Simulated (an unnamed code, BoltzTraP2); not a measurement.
# CsLuS2: band edges, effective masses and transport, part 2 of 4

Wanted: the gap, valleys, effective masses and constant-relaxation-time transport of CsLuS2.

unnamed code; DFT PBEsol, scalar-relativistic, plane waves, PAW.

So far, gap on the ground-state mesh (eV): step 2 (a first look on a coarse mesh) 1.91; step 3 (relaxing the structure) 1.89; step 4 (tight relaxation) 1.89. The relaxed cell has a = 3.951, c = 23.720 Å (conventional setting).

## 5. Bands over the whole zone

Transport needs the bands over the whole zone. They are solved at fixed density on 18×18×18 points, with empty bands.

input.yaml reads:

```yaml
crystal:
  lattice:
    - [1.9754043768, 1.1405002487, 7.9067865285]
    - [-1.9754043768, 1.1405002487, 7.9067865285]
    - [0.0, -2.2810004974, 7.9067865285]
  atoms:
    - { symbol: Cs, position: [1.0, 0.0, 0.0] }
    - { symbol: Lu, position: [0.5, 0.5, 0.5] }
    - { symbol: S, position: [0.7729947329, 0.7729947329, 0.7729947329] }
    - { symbol: S, position: [0.2270052671, 0.2270052671, 0.2270052671] }
kpoints:
  mp_grid: { grid: [9, 9, 9] }
  band_path:
    path:
      - [[0.0, 0.0, 0.0], [0.5, 0.5, 0.5], [0.8194626, 0.1805374, 0.5]]
      - [[0.5, -0.1805374, 0.1805374], [0.5, 0.0, 0.0], [0.0, 0.0, 0.0], [0.3402687, -0.3402687, 0.0]]
      - [[0.6597313, 0.0, 0.3402687], [0.5, 0.0, 0.5], [0.0, 0.0, 0.0]]
    npoints: 8
hamiltonian:
  xc: pbesol
scf:
  occupations: { method: gaussian, width: 0.01 }
  n_extra_bands: 10
output:
  eigenvalues: true
  boltztrap: { nscf_kmesh: [18, 18, 18] }
checkpoint:
  read: start.run
  write: ck
  compress: false
  write_wavefunctions: false
  write_every: 100000
```

The run is started by

```
dft run input.yaml --threads 2 --pin off --max-ram 5120MiB --backend cpu --events-out ev --progress --plain --runs-dir out
```

Numbers of over 12 decimals in the logs are rounded to 6 here.

Log:

```text
Warning: checkpoint.read: basis.xc_grid differs: saved 2, current 1 (points along each axis for each point of the dense box; where the key is left out runs that use forces, runs that use the stress, dielectric runs by a finite field, finite-displacement phonons, runs of phonons.displacement_patterns under a GGA or a meta-GGA, phonons by method: dfpt, dielectric runs by the response, runs on support functions, runs on [...]
[...]
Crystal: 4 atoms, lattice volume = 106.882 Å³
Basis set: ecut = 420 eV, 2109 PW (Γ), FFT grids on a1−a3, a2−a3, a3
Bands: 33, of which v1, the nominal top of the filled ones, is band 23 counted from 1 (22 counted from 0)
Symmetry: 12 space group operations
[...]
k-points: 85 of 729
[...]
SCF iter   2: F=-21974.449090 eV  HF=-21974.449090 eV  |F-HF|=5.97e-10  |Δ(HF+E_count)|=   1.29e-6  Δρ=5.73e-7  dr2=4.53e-10  ethr=4.21e-12  ⟨swp⟩=8.3  Hψ=15580  notcnv=0
SCF 1 converged in 2 iterations: F = -21974.449090 eV  dr2 = 4.53e-10
[...]
NSCF: frozen V_eff on 59 k-points
[...]
SCF converged after 2 iterations
Free energy (F): -21974.449090 eV
[...]
Internal energy: -21974.449090 eV  (E = F + TS)
E sigma→0 (E₀):  -21974.449090 eV
Fermi energy:    8.847170 eV
[...]
--- Band table (eV; the first three rows and the last of 85) ---
  k-point 0: bands = [... 19 lower, 6.1093, 7.7989, 7.9041, 7.9041, 10.6635, 11.5234, 11.5390, 11.5390, ... 6 higher]
  k-point 1: bands = [... 19 lower, 6.1600, 7.3006, 7.7278, 7.7320, 10.9872, 11.3928, 11.8300, 12.0668, ... 6 higher]
  k-point 2: bands = [... 19 lower, 6.2764, 6.4016, 7.3813, 7.5290, 10.8925, 11.6723, 12.4506, 12.5142, ... 6 higher]
  k-point 84: bands = [... 19 lower, 6.1849, 7.3052, 7.4181, 7.6781, 11.0204, 11.7077, 11.8715, 12.0747, ... 6 higher]
```

Wall time 20 s (2 threads of Intel Xeon 6975P-C (Granite Rapids), shared host); peak memory 1.1 GiB; 39 s of CPU time.

Electronic bands along the path, in eV, zero at the Fermi level of the run; v1 is the highest filled band, c1 the lowest empty one:

```
     point     v4     v3     v2     v1    c1    c2    c3    c4
         Γ  -2.74  -1.05  -0.94  -0.94  1.82  2.68  2.69  2.69
         T  -2.70  -1.89  -1.04  -1.04  2.21  2.73  2.78  2.78
        H2  -3.22  -2.47  -2.27  -2.17  2.68  3.65  3.78  4.57
jump to H0  -3.22  -2.47  -2.27  -2.17  2.68  3.65  3.78  4.57
         L  -2.44  -2.26  -2.24  -1.92  1.63  2.08  4.10  4.32
         Γ  -2.74  -1.05  -0.94  -0.94  1.82  2.68  2.69  2.69
        S0  -3.20  -2.46  -2.33  -2.13  2.69  3.66  3.80  4.48
jump to S2  -3.20  -2.46  -2.33  -2.13  2.69  3.66  3.80  4.48
         F  -2.85  -2.57  -1.76  -1.66  0.90  3.12  4.13  4.62
         Γ  -2.74  -1.05  -0.94  -0.94  1.82  2.68  2.69  2.69
```

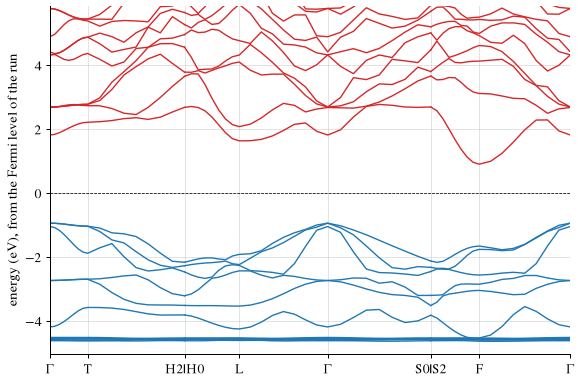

Electronic bands along the path; lines of filled and empty bands in two colours.

The path shows an indirect gap of 1.85 eV (valence top at Γ, conduction bottom at F). The least direct gap is 2.56 eV.

## 6. Effective masses

Central differences along 13 directions give the curvature at each extremum. Two step lengths are used, which the caption names.

input.yaml, the sections that differ from step 5:

```yaml
kpoints:
  mp_grid: { grid: [9, 9, 9] }
output:
  eigenvalues: true
  eigenstates:
    kpoints:
      - [0.0, -0.5, -0.5]
      - [0.002515163, -0.502515163, -0.5]
      - [0.00145213, -0.49854787, -0.50290426]
      - [0.010067233, -0.489932767, -0.489932767]
      - [0.0028053, -0.500751678, -0.502053622]
      - [0.000751678, -0.5028053, -0.497946378]
      - [0.008897098, -0.49465988, -0.492881391]
      - [-0.00534012, -0.508897098, -0.507118609]
      [... 151 more points cut here ...]
# crystal, hamiltonian, scf, checkpoint: as in step 5
```

Log:

```text
[...]
Crystal: 4 atoms, lattice volume = 106.882 Å³
Basis set: ecut = 420 eV, 2109 PW (Γ), FFT grids on a1−a3, a2−a3, a3
Bands: 33, of which v1, the nominal top of the filled ones, is band 23 counted from 1 (22 counted from 0)
Symmetry: 12 space group operations
[...]
k-points: 85 of 729
[...]
SCF iter   2: F=-21974.449090 eV  HF=-21974.449090 eV  |F-HF|=5.97e-10  |Δ(HF+E_count)|=   1.29e-6  Δρ=5.73e-7  dr2=4.53e-10  ethr=4.21e-12  ⟨swp⟩=8.3  Hψ=15580  notcnv=0
SCF 1 converged in 2 iterations: F = -21974.449090 eV  dr2 = 4.53e-10
[...]
SCF converged after 2 iterations
Free energy (F): -21974.449090 eV
[...]
Internal energy: -21974.449090 eV  (E = F + TS)
E sigma→0 (E₀):  -21974.449090 eV
Fermi energy:    8.847170 eV
[...]
--- Band table (eV; the first three rows and the last of 85) ---
  k-point 0: bands = [... 19 lower, 6.1093, 7.7989, 7.9041, 7.9041, 10.6635, 11.5234, 11.5390, 11.5390, ... 6 higher]
  k-point 1: bands = [... 19 lower, 6.1600, 7.3006, 7.7278, 7.7320, 10.9872, 11.3928, 11.8300, 12.0668, ... 6 higher]
  k-point 2: bands = [... 19 lower, 6.2764, 6.4016, 7.3813, 7.5290, 10.8925, 11.6723, 12.4506, 12.5142, ... 6 higher]
  k-point 84: bands = [... 19 lower, 6.1849, 7.3052, 7.4181, 7.6781, 11.0204, 11.7077, 11.8715, 12.0747, ... 6 higher]
```

Run time: 8.3 s. Hardware: 2 threads; peak memory 0.61 GiB; 16 s of CPU time.

Numbers from this step:

| Item | Value |
| --- | --- |
| gap | 1.846 eV |
| least direct gap at the extrema | 2.563 eV |

Principal masses from central differences at 0.008 and 0.03 1/Å; none where several bands meet, where no mass tensor could be fitted or where the gap at the point is too small for a parabola. Band extrema:

```
      band  point  k1    k2    k3  valleys in the zone  degeneracy  E - E_VBM (eV)  direct gap there (eV)  m1 (m_e)  m2 (m_e)  m3 (m_e)  DOS mass of one valley (m_e)  conductivity mass (m_e)  non-parabolicity (1/eV)
conduction      F   0  -0.5  -0.5                    3           1           1.846                  2.563     0.259     0.408      1.31                         0.517                    0.424                        -
conduction      Γ   0     0     0                    1           1           2.759                  2.759     0.413     0.413     0.487                         0.436                    0.435                        -
   valence      Γ   0     0     0                    1           2               0                  2.759         -         -         -                             -                        -                        -
```

Cartesian directions of the cell. Directional masses, by row:

```
      band  point  branch from the edge  offset from the edge (eV)  m along 100 (m_e)  m along 010 (m_e)  m along 001 (m_e)  m along 110 (m_e)  m along 101 (m_e)  m along 011 (m_e)  m along 111 (m_e)
conduction      F                     1                          0              0.528              0.312              0.507              0.707              0.783              0.452                1.1
conduction      Γ                     1                          0              0.413              0.413              0.487              0.413              0.447              0.447              0.435
   valence      Γ                     1                          0              0.791              0.791               2.58              0.791               1.25              0.971               1.21
   valence      Γ                     2                          0              0.216              0.216               2.58              0.216              0.396              0.435              0.298
   valence      Γ                     3                     0.1052               1.99               1.99              0.301               1.99              0.522              0.522              0.676
```

The band alignment (eV, zero at the valence-band maximum):

```
              energy (eV)
conduction F         1.85
conduction Γ         2.76
   valence Γ         0.00
   valence Γ         0.00
   valence Γ        -0.10
```

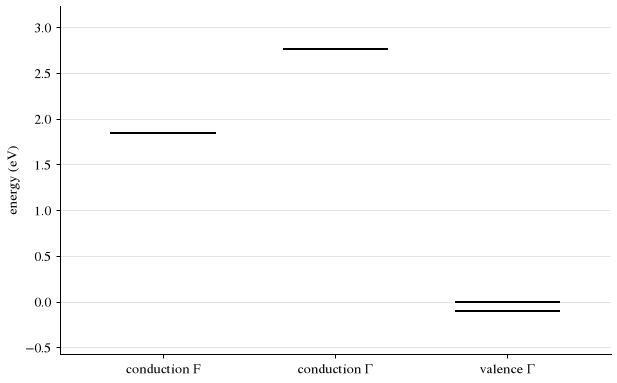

Band alignment.

The refined gap is 1.846 eV, 40 meV under the value on the ground-state mesh, which misses an extremum. Spin–orbit coupling is left out, and with these heavy atoms it can move the edges and change the masses.

[end of part 2 of 4]

[Launcher and loader lines and one remark on files are left out of these logs.]

[Logs are printed without paths, hosts, clocks, repeated set-up lines and the standing remarks that a program may print on its own settings, such as how far it seeks lower states.]

[Hosts, paths, dates, database ids (printed as entryN), source tags and the programs' standing remarks are cut or masked in the printed files.]
